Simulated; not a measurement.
## BeTe (F-43m): spin-orbit coupling beyond the local functionals

How far does spin-orbit coupling move the gap of BeTe (F-43m)?

Main program and level: unnamed code; density functionals with and without spin-orbit coupling, plane waves, PAW.

**What was measured.**

- Gap 2.8 eV: absolute (indirect, Gamma to X) gap, second literature value; film (quoted from earlier experiment) (quoted in “The band structure of BeTe - a combined experimental and theoretical study”, 1997, arxiv:cond-mat/9712266).

- Gap 2.7 eV: absolute (indirect, Gamma to X) gap; bulk crystal (quoted from earlier experiment) (quoted in “The band structure of BeTe - a combined experimental and theoretical study”, 1997, arxiv:cond-mat/9712266).

Most raw output is cut from this account.

### Step 1. The structure

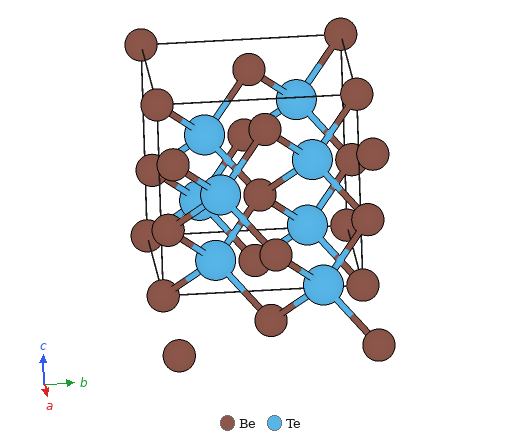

The starting structure, seen slightly off an axis (beryllium brown, tellurium blue). 2×1×1 cells are drawn. This picture shows the conventional cell, with its axes. Bonds to atoms that aren't drawn are left out. Some periodic images of atoms are drawn too.

The cell and positions are those that the Materials Project relaxed with its own functionals (PBE, PBE+U or r2SCAN), kept fixed. Spin-orbit coupling is left out unless a step names it.

### Step 2. HSE06, 4×4×4 mesh

This step: DFT, HSE06, plane waves, PAW; PAW set soft_1.

Contents of input.yaml:

```yaml
crystal:
  lattice:
    - [0.0, 2.8314587876, 2.8314587876]
    - [2.8314587876, 0.0, 2.8314587876]
    - [2.8314587876, 2.8314587876, 0.0]
  atoms:
    - { symbol: Be, position: [0.0, 0.0, 0.0] }
    - { symbol: Te, position: [0.75, 0.75, 0.75] }
kpoints:
  mp_grid: { grid: [4, 4, 4] }
  band_path:
    path:
      - [0.0, 0.0, 0.0]
      - [-0.5, -0.5, 0.0]
      - [-0.375, -0.375, 0.25]
      - [-0.375, 0.0, 0.375]
      - [0.0, 0.0, 0.5]
      - [-0.5, -0.25, 0.25]
    npoints: 1
hamiltonian:
  xc: hse06
  pseudopotentials: { kind: paw, paw: { folder: soft_1 } }
scf:
  occupations: { method: fixed }
  n_extra_bands: 4
output:
  eigenvalues: true
```

On the command line:

```sh
> dft run input.yaml --threads 3 --pin off --max-ram 92160MiB --backend cuda --events-out ev --progress --plain --runs-dir out --devices 1 --max-vram 13GiB
```

The job ended after 15 s (1 × NVIDIA H100 80GB HBM3 (shared by 6 runs) with 3 threads of AMD EPYC 7R13 (Zen 3), shared host; peak memory 1 GiB; 15 s of CPU time).

This step gave:

```
gap                     : 2.715 eV
valence top at          : Γ
conduction bottom at    : X
least direct gap        : 4.491 eV
exact-exchange fraction : 0.25
```

The gap is indirect, with the least direct gap 1.78 eV higher.

### Step 3. HSE06+SOC, 4×4×4 mesh

The many-body steps leave out spin-orbit coupling, so its effect is taken from a two-component run, with twice the bands.

This step: DFT, HSE06 with spin-orbit coupling, plane waves, PAW; PAW set soft_1.

input.yaml, the sections that differ from step 2:

```yaml
hamiltonian:
  xc: hse06
  pseudopotentials: { kind: paw_fr, paw: { folder: soft_1 } }
scf:
  occupations: { method: fixed }
  n_extra_bands: 8
magnetization:
  noncollinear: true
  spin_orbit: true
output:
  eigenvalues: true
  write_density: true
  write_potential: true
  elf: true
  volumetric_format: npy
# crystal, kpoints: as in step 2
```

It took 25 s on 1 × NVIDIA H100 80GB HBM3 (shared by 6 runs) with 3 threads; peak memory 1.3 GiB.

Numbers from this step:

- gap: 2.403 eV
- valence top at: Γ
- conduction bottom at: k = (0.000, -0.500, -0.500)
- least direct gap: 4.132 eV
- exact-exchange fraction: 0.25

The gap stands −0.31 eV against HSE06.

### Step 4. Together

Times are wall times on 1 × NVIDIA H100 80GB HBM3 (shared by 6 runs) with 3 threads of AMD EPYC 7R13 (Zen 3), shared host, good to a factor of about two.

```csv
level,gap (eV),with coupling (eV),change (eV),time,with coupling
HSE06,2.72,2.40,−0.31,15 s,25 s
```

### Step 5. Results

| Item | Value |
| --- | --- |
| HSE06 | 2.72 eV |
| HSE06+SOC | 2.40 eV |

In words: Spin-orbit coupling changes the gap by −0.31 eV and the least direct gap by −0.36 eV. Against experiment, by HSE06+SOC: the gap of 2.40 eV lies −0.40 eV from the measured 2.8 eV (indirect, quoted 1997); the gap of 2.40 eV lies −0.30 eV from the measured 2.7 eV (indirect, quoted 1997). The lattice is static and excitons are left out.

[Paths, hosts, dates, memory and timing lines, banners, echoed tables and standing remarks are left out of the program output.]

[Logs are printed without paths, hosts, clocks, repeated set-up lines and the standing remarks that a program may print on its own settings, such as how far it seeks lower states.]

[Runs of the session that timed out or met a known fault of the program may be left out.]

[Cells called generated may have been cut or substituted from an entry of the Crystallography Open Database or the Materials Project.]

[Hosts, paths, dates, database ids (printed as entryN), source tags and the programs' standing remarks are cut or masked in the printed files.]
